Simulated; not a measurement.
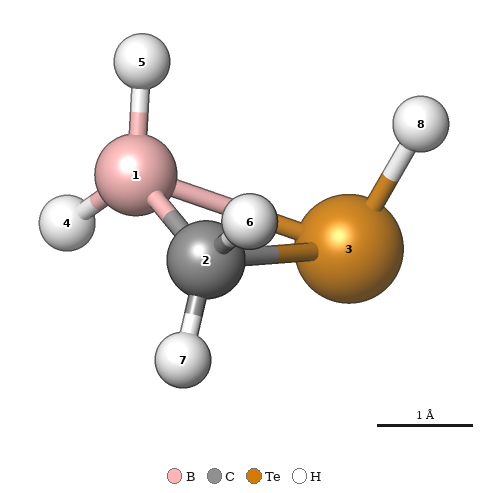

*The input geometry (ball-and-stick view, seen at a tilt; atoms are numbered from 1 in the order of the input).*

Bond lengths as drawn: B–C 1.54 Å, B–H 1.20 Å, B–Te 2.44 Å, C–H 1.09 Å, C–Te 2.19 Å and H–Te 1.66 Å.

# CH5BTe: single-point calculation

- system: CH5BTe
- method: RKS wB97M-V/def2-TZVPP

The geometry is a minimum found at another level. The geometry comes from this level: PBE0-D4/def2-TZVP.

**Output**
```
Functional definition: wB97M-V
  name "wB97M-V"
  cite "Mardirossian & Head-Gordon, J. Chem. Phys. 144, 214110 (2016) doi:10.1063/1.4952647"
  cite "Becke, J. Chem. Phys. 107, 8554 (1997) doi:10.1063/1.475007"
  cite "Vydrov & Van Voorhis, J. Chem. Phys. 133, 244103 (2010) doi:10.1063/1.3521275"
  # Of w^i u^j: cxij and so on, Table III.
  parameter omega = 0.3/bohr
  parameter cx = 0.15
  parameter cx01 = 1.007
  parameter cx10 = 0.259
  parameter css00 = 0.443
  parameter css04 = -1.437
  parameter css10 = -4.535
  parameter css20 = -3.390
  parameter css43 = 4.278
  parameter cos00 = 1.000
  parameter cos10 = 1.358
  parameter cos20 = 2.924
  parameter cos21 = -8.812
  parameter cos60 = -1.390
  parameter cos61 = 9.142
  parameter b = 6.0
  parameter c = 0.01
  gx(w, u) = 1 - cx + cx01*u + cx10*w
  gss(w, u) = css00 + css04*u^4 + css10*w + css20*w^2 + css43*w^4*u^3
  gos(w, u) = cos00 + cos10*w + (cos20 + cos21*u)*w^2 + (cos60 + cos61*u)*w^6
  exchange = spin_sum(e_x_unif_sr(omega)*gx(b97_w, b97_u_x)) + cx*exact_x_sr(omega) + exact_x_lr(omega)
  correlation = spin_sum(e_c_pw_mod_same_spin*gss(b97_w, b97_u_same))
      + integral(e_c_pw_mod_opposite_spin*gos(b97_w_opposite, b97_u_opposite)) + vv10(b, c)
1055 factors; their error is unknown
271 factors; integrals over basis functions are off by at most 1.3e-5 eV
mean field evaluation 1: about -9082.0724 eV, gradient 4.0e1 eV
mean field evaluation 2: about -9082.4789 eV, gradient 3.9e1 eV
mean field evaluation 4: about -9086.2357 eV, gradient 1.5e0 eV
mean field evaluation 8: about -9086.2480 eV, gradient 4.0e-2 eV
mean field evaluation 16: about -9086.2727 eV, gradient 2.2e-4 eV
mean field -9086.27272533 eV, -333.9143637588 hartree, gradient 3.1e-5 eV, S^2 0.000000; 0 other end points of the search recorded, 0 dependent functions left out
reference -9086.27277497 eV, -333.9143655831 hartree; 20, 20 occupied and 162, 162 virtual orbitals, 1055 factors
Total energy: -9086.27277497 eV, -333.9143655831 hartree
```

The run was set up as follows.

**Input file**
```yaml
crystal:
  periodic: [false, false, false]
  atoms:
    - {symbol: B, position_ang: [-0.378041, 0.402719, -0.849880]}
    - {symbol: C, position_ang: [0.281024, 0.616574, 0.528150]}
    - {symbol: Te, position_ang: [-0.606011, -1.368248, 0.817750]}
    - {symbol: H, position_ang: [-1.492166, 0.803692, -1.031622]}
    - {symbol: H, position_ang: [0.259187, -0.055779, -1.752924]}
    - {symbol: H, position_ang: [1.351423, 0.509072, 0.679400]}
    - {symbol: H, position_ang: [-0.178323, 1.256883, 1.277213]}
    - {symbol: H, position_ang: [0.762898, -2.164892, 0.331914]}
basis:
  gaussian: {orbitals: def2-TZVPP}
hamiltonian: {xc: {name: wB97M-V}}
```

Launched with:
```bash
dft run in.yaml --threads 2 --pin off --events-out ev --progress --plain --max-ram 4352MiB
```

**Results in brief**

- outcome: converged
- total energy: −9086.2728 eV
- SCF solution under orbital rotations: stable
- hardware: 2 threads of Arm Neoverse V1, 23 GiB of memory available, shared host
- wall time: 10 s (CPU time 19 s)
- peak memory: 0.49 GiB
